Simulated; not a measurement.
# The vacancy V_B in BP (F-43m) at charge −2, part 2 of 2

Wanted: the geometry of V_B at charge −2 in BP (F-43m), and the states that it brings. We take a cell of 54 host atoms with 1 B taken out.

Plane-wave PAW DFT, r2SCAN; relaxation and single points of a defect supercell at fixed charge in a uniform background.

So far: The structure; Relaxation, r2SCAN.

## (2) Relaxation, r2SCAN (continued)

Level of this step: plane-wave PAW DFT, r2SCAN; relaxation of all atoms of a defect supercell at fixed charge in a uniform background; PAW set soft_1.

Relaxation path:

```csv
step,energy less that of the first step (eV),largest force component (eV/Å)
1,0.0000,1.6692
2,-1.2576,0.9340
3,-1.5837,0.0942
4,-1.5756,0.1633
5,-1.5871,0.0156
6,-1.5872,0.0134
7,-1.5872,0.0419
8,-1.5875,0.0119
9,-1.5869,0.0513
10,-1.5876,0.0112
11,-1.5877,0.0105
```

Relaxation steps 4, 7, 9 were tried and not accepted.

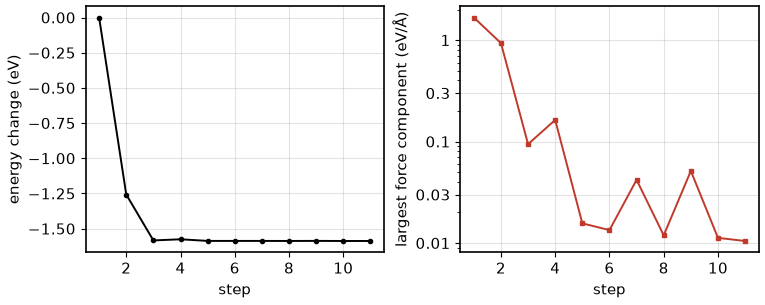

Energy and largest force along the relaxation.

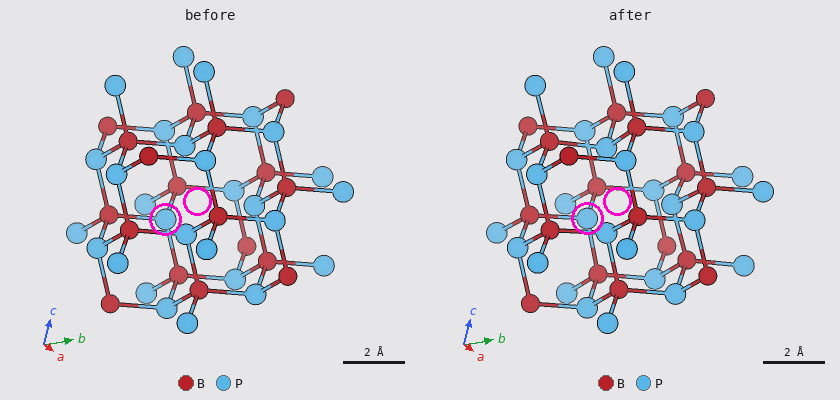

Before and after: the atoms that start within 5 Å of the centre. P22, which moves most, is ringed if it is among them. A ring with no atom in it marks the empty centre.

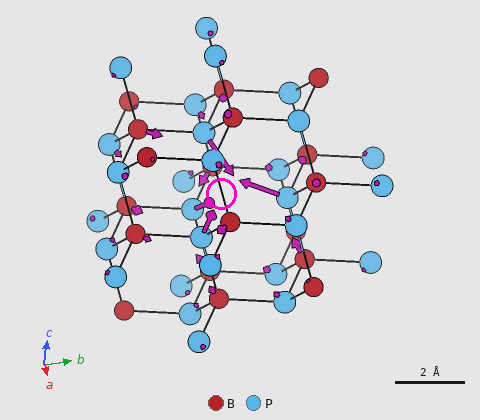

Displacements in the relaxation from the typed sites near the centre, exaggerated, the mean shift taken out; the longest in the cell stands for 0.10 Å. A ring marks the centre wherever it is empty.

The atoms that moved most (Å, from the sites as typed, ahead of the random displacement, the mean shift of all atoms taken out):

```csv
atom,dx,dy,dz,length
P22,0.047,0.059,0.059,0.096
P24,-0.028,-0.059,0.071,0.096
P28,-0.028,0.071,-0.058,0.096
P40,0.041,-0.046,-0.045,0.076
B50,0.015,0.027,-0.026,0.040
B37,0.016,-0.026,0.026,0.040
B29,-0.034,0.011,0.011,0.037
B11,-0.027,-0.012,-0.012,0.032
```

The largest force component ends at 0.0105 eV/Å, within the tolerance of 0.02 eV/Å. The energy fell by 1.59 eV, counted from the randomly displaced start.

The atoms nearest to the centre after the run:

```csv
atom,distance (Å)
P22,1.841
P24,1.845
P28,1.847
P40,1.854
B37,3.122
B50,3.123
B11,3.140
B5,3.143
B25,3.144
B9,3.144
B35,3.144
B29,3.148
B41,3.149
B45,3.150
B43,3.150
B52,3.151
```

## (3) Levels and charges at this geometry

This run also reports how far each state near the gap is spread, and the spin density at the nuclei.

Contents of qm2_M1.point/input.yaml:

```yaml
crystal:
  checkpoint: "../qm2_M1.relax.run"
  host: checkpoint
total_charge: -2
basis:
  ecutwfc: 500
  xc_grid: 2
hamiltonian:
  xc: r2scan
  pseudopotentials: { kind: paw, paw: { folder: soft_1 } }
kpoints:
  mp_grid: { grid: [2, 2, 2], shift: [0.5, 0.5, 0.5] }
magnetization:
  spin_polarized: true
  initial_magnetization: 1
  spin_locking: { lock_magnetization: hard }
scf:
  occupations: { method: fixed }
  max_iter: 80
output:
  forces: true
  eigenvalues: true
  charged_corrections:
    epsilon: 9.31
    static_epsilon: 9.42
    defect_position: [0.666667, 0.333333, 0.666667]
  eigenstates: { localisation: true }
  populations: true
  efg: {}
checkpoint:
  read: "../qm2_M1.relax.run"
  write: "../qm2_M1.point.run"
  compress: false
  write_wavefunctions: false
  write_every: 100000
```

Run with:

```
$ dft run input.yaml --threads 8 --pin off --max-ram 15073MiB --backend cpu --events-out ev --progress --plain --runs-dir out
```

Numbers of over 12 decimals in the logs are rounded to 6 here.

Output:

```text
[...]
crystal.checkpoint: the structure is that of <dir>, a `relax` run, at its step 11: its result, under r2scan at a charge of -2 e; 53 atoms read, 0 with a starting moment; crystal.structure_sha256 for this input is
[...]
Crystal: 53 atoms, lattice volume = 602.196 Å³
Basis set: ecut = 500 eV, 15353 PW (Γ), exchange–correlation on 144×144×144 points (8 copies of the dense FFT grid, shifted against one another)
Bands: 161, of which v1, the nominal top of the filled ones, is band 108 counted from 1 (107 counted from 0)
Symmetry: 1 space group operations
[...]
k-points: 4 of 8 (time reversal used)
[...]
Stability of the state it starts from, as read at its close in the collinear treatment: not read, because the mixer in use, unlike msr1, does not test its closes by its own steps (another_mixer); its run was given moments
Starting moments: Σ|m| = 1 μB on 53 of 53 sites; this step starts from the density that it was given
[...]
SCF iter   1: F=—  HF=-24568.665679 eV  |F-HF|=—  |Δ(HF+E_count)|=         —  Δρ=4.34e-7 (↑4.30e-7 ↓4.34e-7)  dr2=3.11e-9  dr2_τ=1.31e-11  dr2_m=3.67e-12  M=1.000 μB ∫|m|=1.091 μB  β_m=1.20  ethr=4.60e-12  ⟨swp⟩=3.5  Hψ=3046  notcnv=0
[...]
SCF iter   2: F=-24568.665679 eV  HF=-24568.665679 eV  |F-HF|=1.27e-9  |Δ(HF+E_count)|=  9.64e-10  Δρ=3.36e-7 (↑3.31e-7 ↓3.36e-7)  dr2=1.87e-9  dr2_τ=7.61e-12  dr2_m=2.01e-12  M=1.000 μB ∫|m|=1.091 μB  ethr=1.44e-12  ⟨swp⟩=2.0  Hψ=1964  notcnv=0
SCF 1 converged in 2 iterations: F = -24568.665679 eV  dr2 = 1.87e-9
[...]
this state was not tested for a lower state beside it, because the mixer in use, unlike msr1, does not test its closes by its own steps (another_mixer; see scf.mixing.algorithm and scf.lower_state_search)
SCF converged after 2 iterations
Magnetization: 1.0000 μB (108.0000 up, 107.0000 down)
Absolute magnetization: 1.0934 μB (∫|ρ↑−ρ↓|, with the PAW one-centre terms)
[...]
Per-site moments (μB) at R_I (Å): [(5.868961412950685e-5, 0.799531), (0.012962, 0.796989), (0.00040453, 0.799445), [... 50 left out ...]
Free energy (F): -24568.665679 eV
[...]
Internal energy: -24568.665679 eV  (E = F + TS)
E sigma→0 (E₀):  -24568.665679 eV
Fermi energy:    10.746292 (↑ 10.437517, ↓ 10.746292) eV
[...]
--- Forces (eV/Å), atoms counted from 1 ---
  atom   1  B      0.00050731    -0.00034049     0.00007472
  atom   2  P     -0.00435530     0.00727978    -0.00048837
  [... 2 atoms left out ...]
  atom   5  B      0.00159882    -0.00174080    -0.00137345
  [... 3 atoms left out ...]
  atom   9  B      0.00197182    -0.00403999    -0.00499984
  [... 1 atom left out ...]
  atom  11  B      0.00060179    -0.00022780    -0.00103296
  [... 10 atoms left out ...]
  atom  22  P      0.00095942     0.00069454    -0.00144005
  [... 1 atom left out ...]
  atom  24  P     -0.00808085     0.01050978    -0.00443713
  atom  25  B     -0.00068202     0.00071944     0.00022903
  [... 2 atoms left out ...]
  atom  28  P     -0.00675104    -0.00043183     0.00663850
  [... 8 atoms left out ...]
  atom  37  B      0.00335003    -0.00029233     0.00283871
  [... 2 atoms left out ...]
  atom  40  P      0.00677012     0.00332895    -0.00250210
  [... 9 atoms left out ...]
  atom  50  B      0.00508872    -0.00258009     0.00268058
  [... 3 atoms left out ...]
  max |Σ_I F_I| component: 2.45e-3 eV/Å
--- PAW observables at the nuclei: V_zz in 10²¹ V/m², potentials from the cell's mean, atoms counted from 1 ---
  [... 8 lines on atoms farther from the defect left out ...]
  atom   5  B  V_zz =    -0.266402   η = 0.2645   by run symmetry: allowed
            electrostatic potential = -326.637188 V   contact ρ = 485.157092 e/Å³   contact ρ_s (e/Å³): all electrons +0.012774, valence +0.026536
  [... 6 lines on atoms farther from the defect left out ...]
  atom   9  B  V_zz =    -0.268053   η = 0.2772   by run symmetry: allowed
[...]
atom  11  B  V_zz =    -0.319227   η = 0.5673   by run symmetry: allowed
[...]
atom  22  P  V_zz =    -7.836125   η = 0.0112   by run symmetry: allowed
[...]
atom  24  P  V_zz =    -3.316335   η = 0.2508   by run symmetry: allowed
[...]
atom  25  B  V_zz =    -0.280594   η = 0.1668   by run symmetry: allowed
[...]
atom  28  P  V_zz =    -3.263443   η = 0.2499   by run symmetry: allowed
[...]
atom  37  B  V_zz =    -0.238091   η = 0.5216   by run symmetry: allowed
[...]
atom  40  P  V_zz =    -4.992816   η = 0.0497   by run symmetry: allowed
[...]
atom  50  B  V_zz =    -0.239861   η = 0.5285   by run symmetry: allowed
[...]
--- Charged-cell corrections in eV (Makov–Payne, q = -2.000 e, ε = 9.310 of the electrons, 9.420 with the ions) ---
[...]
E_corr1          = +1.058016  (monopole, q²α_M/2εL)
  F Makov-Payne    = n/a  (the rows are of the electrons' constant alone; dft place-levels tells what screens the charge)
[...]
--- Band table (eV; the first three rows and the last of 8) ---
[...]
[... further k-points left out ...]
--- Löwdin populations: 53 sites ---
  site symbol       q [e]    m [muB]
     0      B      3.6878    -0.0002
     1      P      4.2839     0.0229
  [... 2 atoms left out ...]
     4      B      3.6813     0.0180
  [... 3 atoms left out ...]
     8      B      3.6818     0.0176
  [... 1 atom left out ...]
    10      B      3.6935    -0.0007
  [... 10 atoms left out ...]
    21      P      4.7320     0.0042
  [... 1 atom left out ...]
    23      P      4.6030     0.2562
    24      B      3.6853     0.0113
  [... 2 atoms left out ...]
    27      P      4.6015     0.2587
  [... 8 atoms left out ...]
    36      B      3.6747     0.0269
  [... 2 atoms left out ...]
    39      P      4.6467     0.1733
  [... 9 atoms left out ...]
    49      B      3.6748     0.0267
  [... 3 atoms left out ...]
  spilling = 0.008928 (of n_electrons = 215.000000)
```

Elapsed: 25 s, on 8 threads of Intel Xeon Platinum 8375C at 2.90GHz (Ice Lake), shared host; peak memory 4.4 GiB.

States next to the filling edge at the first k-point, on the run's own zero (eigenstates.tsv). The participation number counts the atoms that a state is spread over, of 53; bands count from 0.

```csv
spin,band,energy (eV),occupation,participation,largest share on,share
down,101,8.394,1.00,40.0,P22,0.05
down,102,8.410,1.00,46.9,P47,0.03
down,103,9.099,1.00,44.4,P40,0.04
down,104,9.113,1.00,44.8,P28,0.03
down,105,10.082,1.00,7.0,P22,0.35
down,106,10.746,1.00,8.7,P40,0.30
down,107,10.873,0.00,9.4,P28,0.22
down,108,11.482,0.00,51.0,P40,0.03
down,109,11.505,0.00,50.4,P24,0.03
down,110,11.523,0.00,49.6,P14,0.03
down,111,11.803,0.00,47.1,B31,0.03
up,102,8.395,1.00,46.4,P47,0.03
up,103,9.038,1.00,41.9,P28,0.05
up,104,9.046,1.00,42.2,P40,0.06
up,105,9.996,1.00,6.8,P22,0.35
up,106,10.404,1.00,9.7,P28,0.21
up,107,10.438,1.00,8.8,P40,0.30
up,108,11.460,0.00,51.4,P49,0.03
up,109,11.466,0.00,51.2,P18,0.03
up,110,11.504,0.00,49.7,P14,0.03
up,111,11.794,0.00,47.4,P49,0.03
up,112,11.797,0.00,47.1,P18,0.03
```

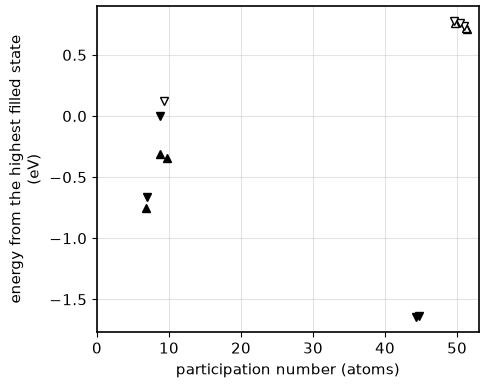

States next to the filling edge at the first k-point: energy against spread. Filled marks are occupied, open marks empty; triangles up and down are the spins.

Löwdin populations of the atoms near the centre, and their excess over far atoms of the same element, which can also hold differences between inequivalent host sites (the log counts sites from 0):

```csv
atom,distance from the centre (Å),electrons,excess
P22,1.84,4.732,0.445
P24,1.85,4.603,0.316
P28,1.85,4.601,0.314
P40,1.85,4.647,0.360
B37,3.12,3.675,-0.016
B50,3.12,3.675,-0.015
B11,3.14,3.694,0.003
B5,3.14,3.681,-0.009
```

The largest moments in the atoms' spheres: P28 0.09, P24 0.09, P40 0.06, B37 0.02, B50 0.02, P32 0.02 μB.

Isotropic hyperfine couplings from the contact spin densities (Fermi contact term with core polarisation, no dipolar part), the largest:

```csv
atom,isotope,distance from the centre (Å),contact spin density (e/Å³),A (MHz)
P28,31P,1.85,1.92,515.9
P24,31P,1.85,1.90,510.8
P40,31P,1.85,1.14,305.5
P32,31P,4.87,0.0848,22.8
P2,31P,4.87,0.0799,21.4
P16,31P,4.86,0.0795,21.3
P4,31P,4.86,0.0759,20.4
P34,31P,4.87,0.0741,19.9
P20,31P,4.87,0.0733,19.7
P22,31P,1.84,-0.0409,-11.0
```

From the caveats of place-levels on the r2SCAN run of this state at a 2×2×2 shifted mesh, each cut to its opening words:

- charge −2 (1 μB): it parts from the run at its places by a charge that spreads by about 1.4 Å along one vector (1.3 Å or more is wide), by its potential at epsilon 9.31, taken [...]
- charge −2 (1 μB): a band-filling correction moves a carrier to the host's band edge, which changes its energy by -0.070 eV
- charge −2 (1 μB): its alignment with the host at atomic sites is doubtful: the mean over the far sites moves by +0.1788 eV from their farther parts to their nearer, more than [...]
- charge −2 (1 μB): filled levels lie above empty ones at the fixed electron count
- charge −2 (1 μB): flagged: stability check not made

## (4) Summary of results

* charge: −2
* total moment: 1.00 μB, locked in the input
* energy gained in the first finished relaxation of this state as set up: 1.59 eV, from the randomly displaced start
* largest displacement from the ideal sites: 0.10 Å
* atoms nearest to the centre: P 1.84, P 1.85, P 1.85, P 1.85, B 3.12, B 3.12, B 3.14, B 3.14, B 3.14, B 3.14, B 3.14, B 3.15, B 3.15, B 3.15 Å
* states at the filling edge: highest filled above lowest empty

What this shows: At charge −2 the cell relaxes by 1.59 eV from its start (a figure that depends in part on that start) in its first finished relaxation; after the last one (r2SCAN) atoms stand up to 0.10 Å from the ideal sites. place-levels (r2SCAN) holds charge −2 at 1 μB (lowest) and 3 μB (0.85 eV over the lowest), and puts (−1/−2) at 1.39 eV (with band filling) (no change of the lowest state) and (−2/−3) at 1.35 eV (with band filling) (no change of the lowest state) above the valence top, with a gap of 1.34 eV. The energy fell by 1.588 eV from the randomly displaced start; against the sites as typed, P22 ends farthest off, by 0.10 Å, once the mean shift is taken out. Against a neutral run at the same places, place-levels reads the difference in charge as wide (1.39 Å where it is widest against the cell, wide from 1.34 Å); the carrier so read can be that of either run. Under r2SCAN at a 2×2×2 shifted mesh, the highest filled level lies above the lowest empty one, over k-points or spin channels, which fixed occupations don't describe. Under r2SCAN at a 2×2×2 shifted mesh, the place-levels run that reads this state adds a band-filling term of -0.07 eV, which it does where it finds carriers beyond a band edge of the host. Under r2SCAN the spin or a carrier reads as spread out; as far as it is, those hyperfine couplings shrink as the cell grows and aren't those of a centre alone. What this leaves open: r2SCAN makes the gap too small and tends to spread out bound carriers.

[Logs are printed without paths, hosts, clocks, repeated set-up lines and the standing remarks that a program may print on its own settings, such as how far it seeks lower states.]

[Hosts, paths, dates, database ids (printed as entryN), source tags and the programs' standing remarks are cut or masked in the printed files.]

[A defect's name tells the site on which it was built; relaxed atoms can leave that site.]

[For some hosts the program warned that the k-mesh of the response run may be too coarse for force constants and the static dielectric constant; such warnings are not shown here.]
